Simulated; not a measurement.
# Field-gradient calculation of CdS

System: CdS (F-43m, 2 atoms in the cell).
Method: DFT, LDA, plane-wave PAW, default files, scalar-relativistic, frozen cores, no spin polarisation.

It belongs to a series of runs on one base structure; here: functional LDA at the relaxed positions. Figures and captions count atoms from 1; the log counts them from 0 in places.

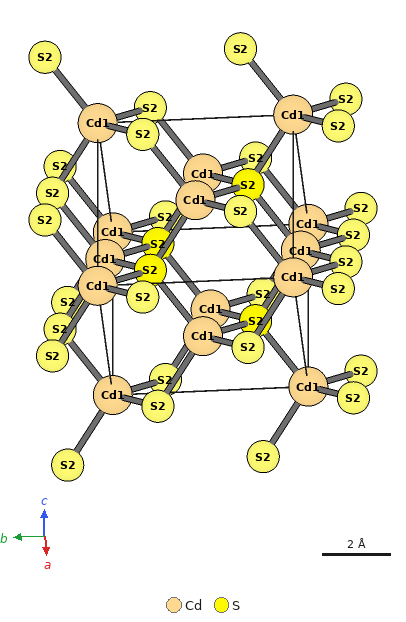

*The structure as given in the input (ball-and-stick view of the cell 4 times as large as that of the calculation, set on its symmetry axes, seen at an oblique angle; neighbours outside the cell are drawn fainter; atoms are numbered from 1 in the order of the input).*

Near neighbours in the crystal (not all of them lie inside the picture): Cd has 4 S at 2.53 Å; S has 4 Cd at 2.53 Å.

## The input
```yaml
crystal:
  lattice:
    - [0.0, 2.9165, 2.9165]
    - [2.9165, 0.0, 2.9165]
    - [2.9165, 2.9165, 0.0]
  atoms:
    - { symbol: Cd, position: [0.0, 0.0, 0.0] }
    - { symbol: S, position: [0.25, 0.25, 0.25] }
kpoints:
  mp_grid: { grid: [13, 13, 13] }
scf:
  occupations: { method: fermi_dirac, width: 0.02 }
hamiltonian:
  xc: lda
  pseudopotentials: { kind: paw, frozen_core: stored }
output:
  forces: true
  stress: true
  populations: true
  efg: { quadrupole_moments_barn: { S: -0.0694 } }
```

Hardware: 1 thread of Intel Xeon @ 2.50GHz (Skylake/Cascade Lake), 189 GiB of memory available, shared host.

Run as:
```bash
dft run input.yaml --threads 1 --pin off --max-ram 3072MiB --backend cpu --events-out ev --progress --plain --runs-dir out
```

## Output
```
Warning: [file] the record states the generating functional pbe (its physics header spells it `PBE`), which answers neither for hamiltonian.xc's functional nor for the lda family's, and the run keeps its frozen core as the file was made (hamiltonian.pseudopotentials.frozen_core says where one is remade) — results may be inconsistent (PPs are generated against a specific XC)
Warning: [file] the record states the generating functional pbe (its physics header spells it `PBE`), which answers neither for hamiltonian.xc's functional nor for the lda family's, and the run keeps its frozen core as the file was made (hamiltonian.pseudopotentials.frozen_core says where one is remade) — results may be inconsistent (PPs are generated against a specific XC)
Cd: output.efg is read without spin–orbit coupling, which moves field gradients at and beside such atoms by some per cent and up to a factor of two; PAW files take it under magnetization.noncollinear and magnetization.spin_orbit
Engine: dft, x86_64-unknown-linux-gnu
Pseudopotentials: kind: paw
Pseudopotential: Cd, paw, valence charge 20, recommended cutoff 420 eV (normal), Cd.paw
Pseudopotential: S, paw, valence charge 6, recommended cutoff 420 eV (normal), S.paw
Functional definition: SPW92
  exchange = slater_x
  correlation = pw_c
Crystal: 2 atoms, lattice volume = 49.615 Å³
Basis set: ecut = 420 eV, 941 PW (Γ)
Bands: 17, of which v1, the nominal top of the filled ones, is band 13 counted from 1 (12 counted from 0)
Symmetry: 24 space group operations
Space group: F-43m (ITA 216), of the structure as read, at distance tolerance 3.7e-5 Å
k-points: 84 of 2197 (time reversal used)
Non-local potential: Cd, projectors of the file, l = 0: 3, l = 1: 2, l = 2: 2, l = 3: 1
Non-local potential: S, projectors of the file, l = 0: 2, l = 1: 2, l = 2: 2
PAW form: soft (Blöchl's): semilocal exchange-correlation on the pseudo side does not see the compensation charge
PAW frozen core: Cd, as the file was generated: the input asks for it (`frozen_core: stored`)
PAW frozen core: S, as the file was generated: the input asks for it (`frozen_core: stored`)
PAW one-centre angular grid: Cd, 590 points (default); XC on 64 Gauss nodes
PAW one-centre angular grid: S, 110 points (default); XC on 64 Gauss nodes
Initial density: superposition of atomic densities (neutral atoms: chi_scale 0, normalization atom), corrected by the library's trained network
Initial wavefunctions: pseudopotential atomic-orbital guess
Functional: x = slater, c = lda
SCF iter   1: F=—  HF=-8988.643216 eV  |F-HF|=—  |Δ(HF+E_count)|=         —  Δρ=1.04e-2  dr2=4.96e-2  ethr=1.77e-3  ⟨swp⟩=5.9  Hψ=7306  notcnv=0
preconditioner: auto → none  [insulator: Δε(μ)=0.751 eV  Ē_g=12.117 eV  σ=0.020 eV  W_gap=1.00  n_scr=14 (ndim 8)  ℏωp=22.4 eV  f_vac=0.128  D(μ)=0.00/eV (n_scr^D=0)  ε∞_Penn≈4.4]
SCF iter   2: F=—  HF=-8988.626206 eV  |F-HF|=—  |Δ(HF+E_count)|=   1.70e-2  Δρ=2.35e-3  dr2=1.57e-3  ethr=1.91e-4  ⟨swp⟩=2.0  Hψ=3108  notcnv=0
SCF iter   3: F=—  HF=-8988.625639 eV  |F-HF|=—  |Δ(HF+E_count)|=   5.67e-4  Δρ=1.05e-3  dr2=2.79e-4  ethr=6.03e-6  ⟨swp⟩=2.0  Hψ=2184  notcnv=0
SCF iter   4: F=—  HF=-8988.625565 eV  |F-HF|=—  |Δ(HF+E_count)|=   7.43e-5  Δρ=3.35e-4  dr2=5.81e-5  ethr=1.07e-6  ⟨swp⟩=3.0  Hψ=2446  notcnv=0
SCF iter   5: F=—  HF=-8988.625549 eV  |F-HF|=—  |Δ(HF+E_count)|=   1.61e-5  Δρ=7.60e-5  dr2=1.50e-6  ethr=2.23e-7  ⟨swp⟩=2.6  Hψ=2007  notcnv=0
SCF iter   6: F=—  HF=-8988.625548 eV  |F-HF|=—  |Δ(HF+E_count)|=   4.68e-7  Δρ=2.13e-5  dr2=1.16e-7  ethr=5.79e-9  ⟨swp⟩=2.1  Hψ=2347  notcnv=0
SCF iter   7: F=-8988.625548 eV  HF=-8988.625548 eV  |F-HF|=8.99e-9  |Δ(HF+E_count)|=   4.99e-8  Δρ=6.19e-6  dr2=9.10e-9  ethr=3.85e-10  ⟨swp⟩=3.8  Hψ=4147  notcnv=0
SCF 1 converged in 7 iterations: F = -8988.625548 eV  dr2 = 9.10e-9
  greatest PAW one-centre occupation: 1.000 electrons in one spin orbital (limit 2), on the Cd atom at site 0 (counted from 0), in its partial waves of l = 0
```

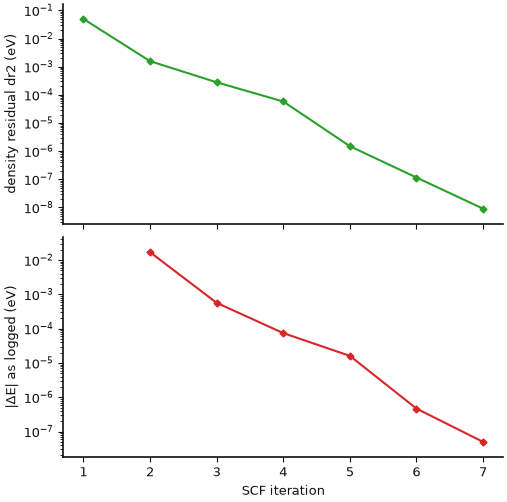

*Convergence of the self-consistent field: density residual dr2 and size of the energy change against the SCF iteration.*

The residual falls at every step.

```
SCF converged after 7 iterations
Free energy (F): -8988.625548 eV
Harris-Foulkes:  -8988.625548 eV  (|F-HF|=8.99e-9)
Internal energy: -8988.625548 eV  (E = F + TS)
E sigma→0 (E₀):  -8988.625548 eV
Fermi energy:    7.084100 eV
--- Per-component energies (eV) ---
  E_band       = -513.750345
  E_kinetic    = 612.238662
  E_local      = -4006.495168  (includes V_loc(G=0)·N_el)
  E_nonlocal   = 60.175065
  E_hartree    = 1837.994093
  E_xc         = -271.461766
  E_vxc        = -308.742861  (∫ρ·V_xc dr)
  E_paw        = -4516.095150  (= ΣΔE_a)
  E_vpaw       = -546.919819  (= ΣTr[D̂ρ^β])
  E_aug_tail   = 0.000016  (compensation charges beyond the density's cutoff)
  E_ewald      = -2704.981299
  E_smearing   = -0.000000  (= −TS)
  E_closure    = -0.000000  (closes the sum)
  Σ components = -8988.625548   (vs F -8988.625548, Δ=0.00e0)
--- Forces (eV/Å), atoms counted from 1 ---
  atom   1  Cd     0.00000000     0.00000000     0.00000000
  atom   2  S     -0.00000000     0.00000000    -0.00000000
  max |Σ_I F_I| component: 1.02e-16 eV/Å
--- Stress (GPa, compression-positive) ---
       -2.410589      -0.000000      -0.000000
        0.000000      -2.410589       0.000000
       -0.000000       0.000000      -2.410589
  P = ⅓ Tr σ = -2.4106 GPa (-24.106 kbar)
--- PAW observables at the nuclei: V_zz in 10²¹ V/m², potentials from the cell's mean, atoms counted from 1 ---
  atom   1  Cd V_zz =    +0.000000   η = 0.0000   by run symmetry: forbidden
            electrostatic potential = -7703.531598 V   contact ρ = none
  atom   2  S  V_zz =    -0.000000   η = 0.0000   by run symmetry: forbidden   C_q = +0.0000 MHz
            electrostatic potential = -1633.534001 V   contact ρ = none
--- Band table (eV; the first three rows and the last of 84) ---
  k-point 0: bands = ["-94.5066", "-55.6486", "-55.6486", "-55.6486", "-5.7347", "-1.1309", "-1.1309", "-1.1309", "-0.6464", "-0.6464", "6.6341", "6.6341", "6.6341", "7.5028", "12.9599", "12.9599", "12.9599"]
  k-point 1: bands = ["-94.5066", "-55.6486", "-55.6486", "-55.6486", "-5.7093", "-1.1219", "-1.1219", "-1.1122", "-0.6471", "-0.6471", "6.0801", "6.5844", "6.5844", "7.9843", "12.8275", "13.0421", "13.0421"]
  k-point 2: bands = ["-94.5066", "-55.6487", "-55.6486", "-55.6486", "-5.6387", "-1.0978", "-1.0978", "-1.0501", "-0.6476", "-0.6476", "5.2012", "6.4513", "6.4513", "8.6272", "12.6204", "13.2427", "13.2427"]
  k-point 83: bands = ["-94.5065", "-55.6491", "-55.6490", "-55.6488", "-5.1562", "-0.9036", "-0.8795", "-0.6937", "-0.6348", "-0.0219", "2.6272", "4.2183", "4.5481", "11.8123", "11.8458", "13.5396", "14.6614"]
--- Löwdin populations: 2 sites ---
  site symbol       q [e]
     0     Cd     18.7552
     1      S      7.0344
  spilling = 0.008094 (of n_electrons = 26.000000)
```

## File populations.tsv
```
# site	symbol	l	j	q
# orbitals = lowdin
# n_electrons = 26.000000
# spilling = 0.008094
0	Cd	0_4S	-	1.996662
0	Cd	0_5S	-	0.784067
0	Cd	1_4P	-	5.999129
0	Cd	2_4D	-	9.975343
1	S	0_3S	-	1.875590
1	S	1_3P	-	5.158773
```

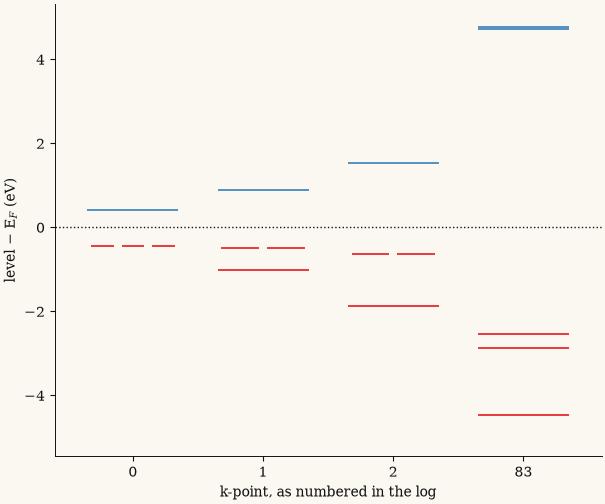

*Kohn–Sham levels near the Fermi level (dotted) at the few k-points that the log prints; levels within 0.02 eV of each other stand side by side.*

Among these points the highest filled and lowest empty levels are 0.87 eV apart, which is the gap on the mesh.

## Key numbers

- outcome: converged
- space group (tolerance 0.01 Å): F-43m (216)
- electrons treated: 26
- free energy: −8988.6255 eV
- Fermi energy: 7.084 eV
- gap on the k-point mesh: 0.87 eV
- pressure: −2.41 GPa
- field gradient V_zz (10²¹ V/m²): zero at all sites
- largest force (length of the vector), held atoms and coordinates included: under 0.001 eV/Å
- wall time: 15 s
- peak memory: 0.39 GiB

## Notes

The program warns: the field gradients leave out spin–orbit coupling; the PAW datasets were made with another functional.
